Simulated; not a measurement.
# Dielectric function of ZnSnO₃

ZnSnO₃ (space group R3c, No. 161), with a = 5.351 Å and c = 14.224 Å. The program computed the response with PBE, for independent particles, on a mesh of 6 × 6 × 6 k-points, with Gaussian lines of 0.17 eV full width.

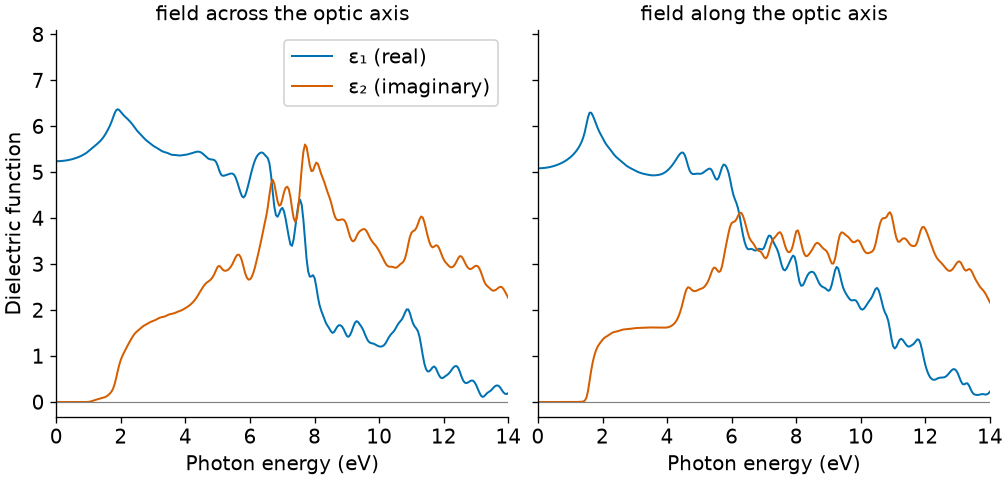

With the ions held still, the dielectric constant at zero frequency is 5.24 with the field across the optic axis; its root, 2.29, is the refractive index between the lattice vibrations and the gap. ε₂ is largest at 7.7 eV, where it reaches 5.60, with further clear peaks at 6.7, 7.1 and 11.3 eV. With the field along the optic axis, ε₁ starts from 5.09 (an index of 2.26). ε₂ is largest at 10.9 eV (4.13) and almost as large at 6.3 eV, with further clear peaks at 8.0 and 11.9 eV. The smallest vertical gap on the mesh is 1.07 eV, yet ε₂ stays very small up to about 1.4 eV: the transitions in between are weak.

Small bumps, above all near the onset, can be left over from the k-mesh. The attraction between electron and hole is left out; it would move strength to lower energies. Local fields are left out too. The gap of PBE is as a rule too small: direct transitions that show just above it here may need more energy in the real crystal. Spin–orbit coupling, sizeable for Sn, isn't included. The run says nothing on whether this crystal structure is the stable one.

Measured cost: 39 s on 4 threads of Intel Xeon 6975P-C (Granite Rapids), shared host (SCF and optical response, PBE, ZnSnO3, 10 atoms, k-mesh 5×5×5, cutoff 420 eV, dense mesh 6×6×6).
